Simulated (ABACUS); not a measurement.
## Run report: NaCl, single-point calculation at one volume of an equation of state (part 1 of 2)

The run: single-point calculation at one volume of an equation of state of NaCl (2 atoms in the cell). Method and program: Kohn-Sham DFT of a periodic cell, PBE, PseudoDojo NC SR 0.4.1 PBE standard, no spin polarisation (ABACUS 3.10.1).

The structure derives from a Materials Project entry. It belongs to a series of runs on one base structure; here: volume scaled by 1.02.

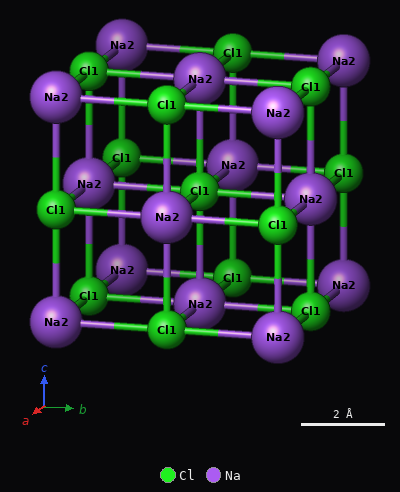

*The structure (ball-and-stick view of the cell 4 times as large as that of the calculation, set on its symmetry axes, seen slightly off an axis; atoms are numbered from 1 in the order of the input).*

### The input
```
INPUT_PARAMETERS
suffix              NaCl
calculation         scf
basis_type          lcao
pseudo_dir          ./
orbital_dir         ./
symmetry            1
dft_functional      pbe
ecutwfc             100
pseudo_rcut         10
nspin               1
nbands              9
ks_solver           genelpa
smearing_method     fd
smearing_sigma      0.00367493
scf_thr             1e-07
scf_nmax            100
mixing_type         broyden
mixing_beta         0.7
cal_force           1
cal_stress          1
out_mul             1
```

### File STRU
```
ATOMIC_SPECIES
Cl 35.4500 Cl.upf
Na 22.9898 Na.upf

NUMERICAL_ORBITAL
Cl_confined-atom_7au_1s1p.orb
Na_confined-atom_9au_2s1p.orb

LATTICE_CONSTANT
1.8897261246

LATTICE_VECTORS
0.0000000000 2.8125674869 2.8125674869
2.8125674869 0.0000000000 2.8125674869
2.8125674869 2.8125674869 0.0000000000

ATOMIC_POSITIONS
Direct

Cl
0.0
1
0.5000000000 0.5000000000 0.5000000000 1 1 1

Na
0.0
1
0.0000000000 0.0000000000 0.0000000000 1 1 1
```

### File KPT
```
K_POINTS
0
Gamma
8 8 8 0 0 0
```

Command:
```bash
OMP_NUM_THREADS=1 mpirun -np 4 abacus > log
```

### Output
```
ABACUS v3.10.1

               Atomic-orbital Based Ab-initio Computation at UStc

 ------------------------------------------------------------------------------------

 READING GENERAL INFORMATION
                           global_out_dir = OUT.NaCl/
                           global_in_card = INPUT
                               pseudo_dir = ./
                              orbital_dir = ./
                                    DSIZE = 4
                                    GSIZE = 1

 READING UNITCELL INFORMATION
                                    ntype = 2
                  lattice constant (Bohr) = 1.88973
              lattice constant (Angstrom) = 1

 READING ATOM TYPE 1
                               atom label = Cl
                      L=0, number of zeta = 1
                      L=1, number of zeta = 1
             number of atom for this type = 1

 READING ATOM TYPE 2
                               atom label = Na
                      L=0, number of zeta = 2
                      L=1, number of zeta = 1
             number of atom for this type = 1

                        TOTAL ATOM NUMBER = 2
DIRECT COORDINATES
    atom                   x                   y                   z     mag                  vx                  vy                  vz
taud_Cl1            0.5000000000        0.5000000000        0.5000000000  0.0000        0.0000000000        0.0000000000        0.0000000000
taud_Na1            0.0000000000        0.0000000000        0.0000000000  0.0000        0.0000000000        0.0000000000        0.0000000000

                          Volume (Bohr^3) = 300.286
                             Volume (A^3) = 44.4978

 Lattice vectors: (Cartesian coordinate: in unit of a_0)
                   +0            +2.81257            +2.81257
             +2.81257                  +0            +2.81257
             +2.81257            +2.81257                  +0
 Reciprocal vectors: (Cartesian coordinate: in unit of 2 pi/a_0)
            -0.177774           +0.177774           +0.177774
            +0.177774           -0.177774           +0.177774
            +0.177774           +0.177774           -0.177774
 The esolver type has been set to : ksdft_lcao

                PAO radial cut off (Bohr) = 10

 Read in pseudopotential file is Cl.upf
                     pseudopotential type = NC
          exchange-correlation functional = PBE
                 nonlocal core correction = 1
                        valence electrons = 7
                                     lmax = 2
                           number of zeta = 2
                     number of projectors = 6
                           L of projector = 0
                           L of projector = 0
                           L of projector = 1
                           L of projector = 1
                           L of projector = 2
                           L of projector = 2
                PAO radial cut off (Bohr) = 10

 Read in pseudopotential file is Na.upf
                     pseudopotential type = NC
          exchange-correlation functional = PBE
                 nonlocal core correction = 0
                        valence electrons = 9
                                     lmax = 1
                           number of zeta = 3
                     number of projectors = 4
                           L of projector = 0
                           L of projector = 0
                           L of projector = 1
                           L of projector = 1
     initial pseudo atomic orbital number = 9

 SETUP THE ELECTRONS NUMBER
            electron number of element Cl = 7
      total electron number of element Cl = 7
            electron number of element Na = 9
      total electron number of element Na = 9
            AUTOSET number of electrons:  = 16
                           occupied bands = 8
                                   NLOCAL = 9
                                   NBANDS = 9
                                   NBANDS = 9
                                   NLOCAL = 9

%%%%%%%%%%%%%%%%%%%%%%%%%%%%%%%%%%%%%%%%%%%%%%%%%%%%%%%%%%%%%%%%%%%%%%%%%%%%%%%%%%%%%%%%%%%%%%%%%%%%%%%%%%
 Warning: the number of valence electrons in pseudopotential > 1 for Na: [Ne] 3s1
 Pseudopotentials with additional electrons can yield (more) accurate outcomes, but may be less efficient.
 If you're confident that your chosen pseudopotential is appropriate, you can safely ignore this warning.
%%%%%%%%%%%%%%%%%%%%%%%%%%%%%%%%%%%%%%%%%%%%%%%%%%%%%%%%%%%%%%%%%%%%%%%%%%%%%%%%%%%%%%%%%%%%%%%%%%%%%%%%%%

 SETUP THE PLANE WAVE BASIS
 energy cutoff for charge/potential (unit:Ry) = 400
            fft grid for charge/potential = [ 48, 48, 48 ]
                        fft grid division = [ 4, 4, 4 ]
        big fft grid for charge/potential = [ 12, 12, 12 ]
                                     nbxx = 432
                                     nrxx = 27648

 SETUP PLANE WAVES FOR CHARGE/POTENTIAL
                    number of plane waves = 40677
                         number of sticks = 1555

 PARALLEL PW FOR CHARGE/POTENTIAL
     PROC   COLUMNS(POT)             PW
        1            389          10171
        2            388          10168
        3            389          10168
        4            389          10170
 --------------- sum -------------------
        4           1555          40677
                            number of |g| = 379
                                  max |g| = 36.1543
                                  min |g| = 0.252827

----------- Double Check Mixing Parameters Begin ------------
mixing_type: broyden
mixing_beta: 0.7
mixing_gg0: 1
mixing_gg0_min: 0.1
mixing_ndim: 8
----------- Double Check Mixing Parameters End ------------

 LATTICE VECTORS: (CARTESIAN COORDINATE: IN UNIT OF A0)
                   +0            +2.81257            +2.81257
             +2.81257                  +0            +2.81257
             +2.81257            +2.81257                  +0
                       right hand lattice = 1
                                   NORM_A = 3.97757
                                   NORM_B = 3.97757
                                   NORM_C = 3.97757
                           ALPHA (DEGREE) = 60
                           BETA  (DEGREE) = 60
                           GAMMA (DEGREE) = 60

 The lattice vectors have been changed (STRU_SIMPLE.cif)

(for optimal symmetric configuration:)
                             BRAVAIS TYPE = 3
                     BRAVAIS LATTICE NAME = 03. Cubic F (face-centered)
                                    ibrav = 3
                                    IBRAV = 3
                                  BRAVAIS = FACE CENTERED CUBIC
                       LATTICE CONSTANT A = 5.62513
Original cell was already a primitive cell.
                        ROTATION MATRICES = 48
              PURE POINT GROUP OPERATIONS = 48
                   SPACE GROUP OPERATIONS = 48
                              POINT GROUP = O_h
               POINT GROUP IN SPACE GROUP = O_h

 SETUP K-POINTS
                                    nspin = 1
                   Input type of k points = Monkhorst-Pack(Gamma)
                                   nkstot = 512
                       right hand lattice = 1
(for reciprocal lattice: )
                             BRAVAIS TYPE = 2
                     BRAVAIS LATTICE NAME = 02. Cubic I (body-centered)
                                    ibrav = 2
                       right hand lattice = 1
(for k-lattice: )
                             BRAVAIS TYPE = 2
                     BRAVAIS LATTICE NAME = 02. Cubic I (body-centered)
                                    ibrav = 2
                       right hand lattice = 1
                        ROTATION MATRICES = 48
                               nkstot_ibz = 29
K-POINTS REDUCTION ACCORDING TO SYMMETRY
     IBZ    DIRECT_X    DIRECT_Y    DIRECT_Z  WEIGHT  ibz2bz
       1  0.00000000  0.00000000  0.00000000  0.0020       0
       2  0.12500000  0.12500000  0.12500000  0.0156       1
       3  0.25000000  0.25000000  0.25000000  0.0156       2
       4  0.37500000  0.37500000  0.37500000  0.0156       3
       5  0.50000000  0.50000000  0.50000000  0.0078       4
       6  0.12500000  0.12500000  0.00000000  0.0117       9
       7  0.25000000  0.25000000  0.12500000  0.0469      10
       8  0.37500000  0.37500000  0.25000000  0.0469      11
       9  0.50000000  0.50000000  0.37500000  0.0469      12
      10  0.50000000  0.37500000  0.37500000  0.0469      13
      11  0.37500000  0.25000000  0.25000000  0.0469      14
      12  0.12500000  0.12500000  0.25000000  0.0234      15
      13  0.25000000  0.25000000  0.00000000  0.0117      18
      14  0.37500000  0.37500000  0.12500000  0.0469      19
      15  0.50000000  0.50000000  0.25000000  0.0469      20
      16 -0.37500000  0.37500000  0.37500000  0.0469      21
      17  0.50000000  0.25000000  0.25000000  0.0234      22
      18  0.37500000  0.37500000  0.00000000  0.0117      27
      19  0.50000000  0.50000000  0.12500000  0.0469      28
      20 -0.25000000  0.37500000  0.37500000  0.0234      29
      21  0.50000000  0.50000000  0.00000000  0.0059      36
      22  0.37500000  0.25000000  0.12500000  0.0469      83
      23  0.50000000  0.37500000  0.25000000  0.0938      84
      24  0.50000000  0.37500000 -0.37500000  0.0469      85
      25  0.50000000  0.37500000  0.12500000  0.0469      92
      26  0.50000000  0.37500000 -0.25000000  0.0938      93
      27 -0.37500000  0.37500000  0.25000000  0.0469      94
      28 -0.12500000  0.50000000  0.37500000  0.0234     101
      29  0.50000000  0.25000000 -0.25000000  0.0117     166

                               nkstot now = 29
[... K-POINTS DIRECT COORDINATES: 29 rows ...]

           k-point number in this process = 29
       minimum distributed K point number = 29
[... stars of the k points ...]

[... K-POINTS CARTESIAN COORDINATES: 29 rows ...]

[... K-POINTS DIRECT COORDINATES: 29 rows ...]

 SETUP PLANE WAVES FOR WAVE FUNCTIONS
     energy cutoff for wavefunc (unit:Ry) = 100
              fft grid for wave functions = [ 48, 48, 48 ]
                    number of plane waves = 6375
                         number of sticks = 451

 PARALLEL PW FOR WAVE FUNCTIONS
     PROC   COLUMNS(POT)             PW
        1            112           1593
        2            113           1594
        3            113           1594
        4            113           1594
 --------------- sum -------------------
        4            451           6375
```
